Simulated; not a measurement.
# Pb on the Al site in AlGaN₂: how the atoms around it move

Pb on the Al site in AlGaN₂, a crystal with space group P3m1: neutral, in a supercell of 72 atoms whose total spin moment was set to 1 μB. The atoms were relaxed with PBEsol.

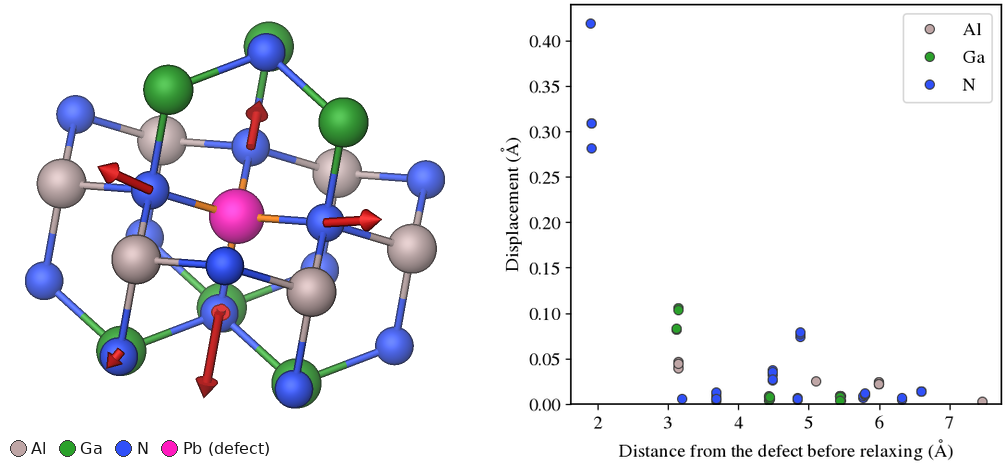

Left: the surroundings of the defect before relaxing, with arrows 4 times as long as the displacements. Right: how far each other atom moves.

The nearest neighbours of the Pb atom are four N. Their distance from it grows from 1.90 to 2.23 Å on average. The largest displacement of another atom is 0.42 Å; beyond 4.7 Å, half the shortest distance between a defect and its periodic image, no atom moves by more than 0.08 Å.

Run time: 3.7 min on 4 threads of Arm Neoverse V2, shared host (relaxation of atoms, PBEsol, spin-polarised, Al17Ga18PbN36, 72 atoms, k-mesh 1×1×1, cutoff 420 eV).
